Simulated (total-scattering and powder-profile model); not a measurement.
# Ni₃Se₄: the same powder, randomly packed and textured

Ni₃Se₄ in the monoclinic space group C2/m; a = 12.142 Å, b = 3.633 Å, c = 6.190 Å and β = 120.6°. The lines were simulated for Cu Kα₁ radiation, once for crystallites that point in all directions alike and once for a sample with a preferred orientation. Lines that stand closer than their width are drawn as one, and each pattern is scaled to its own strongest.

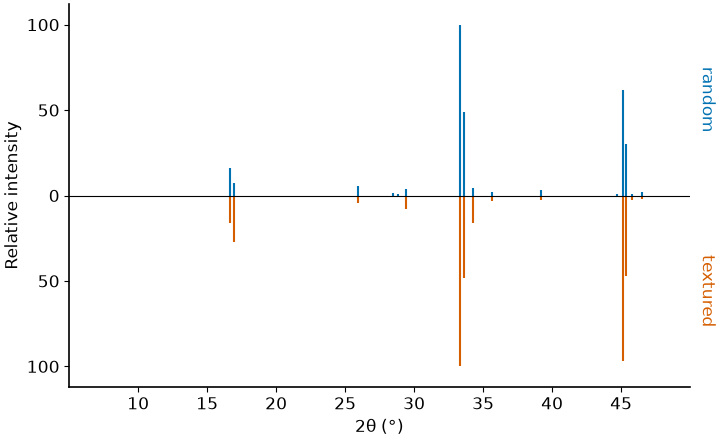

(311) and (511̄) at 45.2° change most, from 62 % to 97 % of the strongest peak. The texture follows the March–Dollase function with parameter 0.7, under 1: crystallites lie mostly with (100) planes parallel to the sample's surface, as plates do, and reflections of planes near to them gain. All lines stay in place. Only the intensities mislead, for instance when they are used to find atomic positions or phase fractions.
